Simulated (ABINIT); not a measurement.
# LiBr (Fm-3m): G0W0 with ABINIT, start to end, part 3 of 3

How does a plane-wave GW calculation on LiBr (Fm-3m) run from the first input to the gap?

ABINIT 10.8.3; PBE and many-body steps on it, plane waves. Known limits of the many-body steps: not at the basis limit; no spin-orbit coupling; coarse k mesh.

So far. Step 4 (Empty states on the mesh, 4×4×4 mesh, 233 bands): On this mesh the gap is 4.938 eV. Step 5 (Screening, 4×4×4 mesh, 225 bands, screening to 228.6 eV): Local fields lower ε∞ by 15 %. On a Γ-centred mesh this coarse the value itself is usually too large, while a short band sum pulls it down.

### Step 6. Self-energy, 4×4×4 mesh, 225 bands, screening to 228.6 eV

The self-energy is evaluated for the states that the input lists, and the levels follow from it, in one-shot runs by the linearised quasiparticle equation.

This step: G0W0 on PBE, plane waves, norm-conserving pseudopotentials.

The input, run.abi:

```
acell 3*1.0 Angstrom
rprim 
  0.000000000000 2.750650000000 2.750650000000
  2.750650000000 0.000000000000 2.750650000000
  2.750650000000 2.750650000000 0.000000000000
ntypat 2
znucl 3 35
natom 2
typat 1 2
xred 
  0.000000000000 0.000000000000 0.000000000000
  0.500000000000 0.500000000000 0.500000000000
pp_dirpath "pseudos"
pseudos "Li.upf, Br.upf"
ecut 33
ngkpt 4 4 4
nshiftk 1
shiftk 0 0 0
kptopt 1
chksymbreak 0
istwfk *1
occopt 1
irdwfk 1
optdriver 4
nband 225
gwcalctyp 0
ecutsigx 33
symsigma 1
nkptgw 1
kptgw 
  0.0000000000 0.0000000000 0.0000000000
bdgw 
  3 9
ecuteps 8.4
irdscr 1
ppmodel 1
indata_prefix "in"
outdata_prefix "out"
tmpdata_prefix "tmp"
```

Run with:

```sh
$ OMP_NUM_THREADS=1 mpirun -n 4 abinit run.abi > log
```

Numbers of over 12 decimals in the logs are rounded to 6 here.

Output:

```text
.Version 10.8.3 of ABINIT. v10.8.2 released Aug 2026.

 Symmetries : space group Fm -3 m (#225); Bravais cF (face-center cubic)
[... echo of the input left out ...]
== DATASET  1 ==================================================================
-   mpi_nproc: 4, omp_nthreads: 1 (-1 if OMP is not activated)

--- !DatasetInfo
iteration_state: {dtset: 1, }
dimensions: {natom: 2, nkpt: 8, mband: 225, nsppol: 1, nspinor: 1, nspden: 1, mpw: 2637, }
cutoff_energies: {ecut:  33.0, pawecutdg:  -1.0, }
electrons: {nelect:   1.00000000E+01, charge:   0.00000000E+00, occopt:   1.00000000E+00, tsmear:   1.00000000E-02, }

 SIGMA: Calculation of the GW corrections

 Based on a program developped by R.W. Godby, V. Olevano, G. Onida, and L. Reining.
 Incorporated in ABINIT by V. Olevano, G.-M. Rignanese, and M. Torrent.
.Using double precision arithmetic ; gwpc =  8

[... cell and pseudopotentials left out ...]
--------------------------------------------------------------------------------

 ==== K-mesh for the wavefunctions ====
 Number of points in the irreducible wedge :     8
[... list of points left out ...]
 Together with 48 symmetry operations and time-reversal symmetry
 yields    64 points in the full Brillouin Zone.

 ==== Q-mesh for screening function ====
 Number of points in the irreducible wedge :     8
[... list of points left out ...]
 Together with 48 symmetry operations and time-reversal symmetry
 yields    64 points in the full Brillouin Zone.

 vcoul_init : cutoff-mode = AUXILIARY_FUNCTION
 q-points for optical limit:   1
     1)      0.000010    0.000020    0.000030
 setmesh: FFT mesh size selected  =    40x   40x   40
          total number of points  =        64000

 Number of electrons calculated from density =   10.0000; Expected =   10.0000
 average of density, n =  0.035601
 r_s =    1.8857
 omega_plasma =   18.2008 [eV]

 === KS Band Gaps ===
  >>>> For spin  1
   Minimum direct gap =   4.9381 [eV], located at k-point      :   0.0000  0.0000  0.0000
   Fundamental gap    =   4.9381 [eV], Top of valence bands at :   0.0000  0.0000  0.0000
                                       Bottom of conduction at :   0.0000  0.0000  0.0000
 SIGMA fundamental parameters:
 PLASMON POLE MODEL  1
 number of plane-waves for SigmaX                 2637
 number of plane-waves for SigmaC and W            331
 number of plane-waves for wavefunctions          2637
 number of bands                                   225
 number of independent spin polarizations            1
 number of spinorial components                      1
 number of k-points in IBZ                           8
 number of q-points in IBZ                           8
 number of symmetry operations                      48
 number of k-points in BZ                           64
 number of q-points in BZ                           64
 number of frequencies for dSigma/dE                 9
 frequency step for dSigma/dE [eV]                0.25
 number of omega for Sigma on real axis              0
 max omega for Sigma on real axis  [eV]           0.00
 zcut for avoiding poles [eV]                     0.10

 EPSILON^-1 parameters (SCR file):
 dimension of the eps^-1 matrix on file            331
 dimension of the eps^-1 matrix used               331
 number of plane-waves for wavefunctions          2637
 number of bands                                   225
 number of q-points in IBZ                           8
 number of frequencies                               2
 number of real frequencies                          1
 number of imag frequencies                          1

 matrix elements of self-energy operator (all in [eV])

 Perturbative Calculation

--- !SelfEnergy_ee
iteration_state: {dtset: 1, }
kpoint     : [   0.000,    0.000,    0.000, ]
spin       : 1
KS_gap     :    4.938
QP_gap     :    7.116
Delta_QP_KS:    2.178
data: !SigmaeeData |
     Band     E0 <VxcDFT>   SigX SigC(E0)      Z dSigC/dE  Sig(E)    E-E0       E
        3   0.621 -13.199 -16.749   1.607   0.805  -0.242 -14.763  -1.564  -0.943
        4   0.621 -13.199 -16.749   1.607   0.805  -0.242 -14.763  -1.564  -0.943
        5   0.621 -13.199 -16.749   1.607   0.805  -0.242 -14.763  -1.564  -0.943
        6   5.559  -8.498  -4.276  -3.491   0.839  -0.192  -7.884   0.614   6.173
        7  11.140  -8.410  -3.721  -3.768   0.832  -0.202  -7.643   0.767  11.907
        8  11.140  -8.410  -3.721  -3.768   0.832  -0.202  -7.643   0.767  11.907
        9  11.140  -8.410  -3.721  -3.768   0.832  -0.202  -7.643   0.767  11.907

== END DATASET(S) ==============================================================
================================================================================

 -outvars: echo values of variables after computation  --------
           etotal      0.0000000000E+00
            nband         225
             nkpt           8
          spgroup         225
 [... the other variables as echoed above ...]

 Calculation completed.
```

Wall time 19 s (4 MPI ranks of Arm Neoverse V1, shared host); peak memory 1.3 GiB; 76 s of CPU time.

This step gave:

```
G0W0 gap on the points computed              : 7.116 eV
starting gap on the mesh                     : 4.938 eV
k of the valence top                         : 0, 0, 0
k of the conduction bottom                   : 0, 0, 0
Z at the valence top                         : 0.805
Z at the conduction bottom                   : 0.839
least direct G0W0 gap on the computed points : 7.116 eV
```

The gap on the mesh goes from 4.94 eV to 7.12 eV, a correction of +2.18 eV.

Limits: finite bands, cutoff and mesh; no spin-orbit coupling; coarse k mesh. v1 is the top filled band, c1 the lowest empty one. Levels before and after the correction, in eV, zero at the valence-band top of each column:

|  | conduction bottom | valence top |
| --- | --- | --- |
| Kohn-Sham | 4.94 | 0.00 |
| G0W0 | 7.12 | 0.00 |

|  | level | energy (eV) |
| --- | --- | --- |
| Kohn-Sham | Γ v3-v1 | 0.000 |
| Kohn-Sham | Γ c1 | 4.938 |
| Kohn-Sham | Γ c2-c4 | 10.519 |
| G0W0 | Γ v3-v1 | 0.000 |
| G0W0 | Γ c1 | 7.116 |
| G0W0 | Γ c2-c4 | 12.850 |

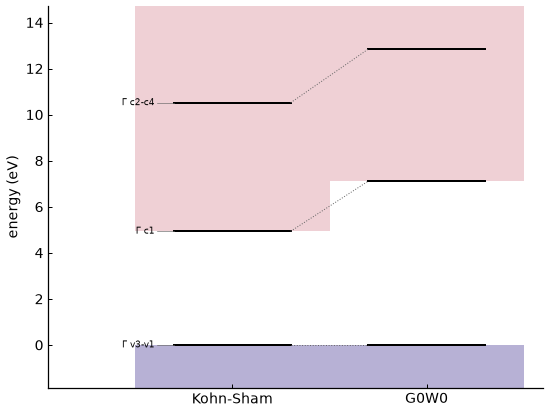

Levels before and after the correction. Shaded: valence and conduction bands.

### Step 7. Where the time went

Times are wall times on 4 MPI ranks of Arm Neoverse V1, shared host, good to a factor of about two.

| step | time | share | memory (GiB) |
| --- | --- | --- | --- |
| ground state | 5.3 s | 5 % | 0.3 |
| bands along the symmetry lines | 6.5 s | 7 % | 0.26 |
| empty states on the mesh | 32 s | 32 % | 1.6 |
| screening | 37 s | 37 % | 1.2 |
| self-energy | 19 s | 19 % | 1.3 |

### Step 8. Results

| Property | Result |
| --- | --- |
| PBE gap | 4.93 eV, indirect (only 5 meV under the direct gap) |
| G0W0 gap on the mesh | 7.12 eV |
| GW settings | 4×4×4 mesh, 225 bands, screening to 228.6 eV, Godby-Needs plasmon pole |
| known limits | not at the basis limit; no spin-orbit coupling; coarse k mesh |

In words: G0W0 moves the gap on the mesh from 4.94 eV to 7.12 eV (+2.18 eV), with Z of 0.81 and 0.84 at the edges. Local fields lower the RPA ε∞ on this mesh from 3.95 to 3.34; a Γ-centred mesh this coarse tends to raise both, most where the direct gap is narrow, while a short band sum lowers them. Only 1 of the mesh's irreducible points was corrected, so a valley elsewhere could overtake. Bands and cutoff are finite, so the gap is not at the basis limit. The miss can reach some tenths of an eV and take either sign; the mesh is an error of its own. In the G0W0 run levels were corrected at 1 k point alone, so a gap called «on the mesh» is the least over those, and an edge elsewhere would be missed. The 4×4×4 mesh is coarse for this cell, which bears on the long-range parts of exchange and screening. The many-body steps are scalar-relativistic: spin-orbit coupling is not in them.

[Paths, hosts, dates, memory and timing lines, banners, echoed tables and standing remarks are left out of the program output.]

[Logs are printed without paths, hosts, clocks, repeated set-up lines and the standing remarks that a program may print on its own settings, such as how far it seeks lower states.]

[Runs of the session that timed out or met a known fault of the program may be left out.]

[Hosts, paths, dates, database ids (printed as entryN), source tags and the programs' standing remarks are cut or masked in the printed files.]

[G0W0 gaps are taken among the corrected bands and points alone; a level outside them can change the order at an edge.]

[Where the unnamed code stands beside ABINIT at settings called matched, ABINIT's density can come from a denser mesh and the files from another edition; pairs whose starting gaps differed by over 0.03 eV were left out, so agreement reads better than it is.]
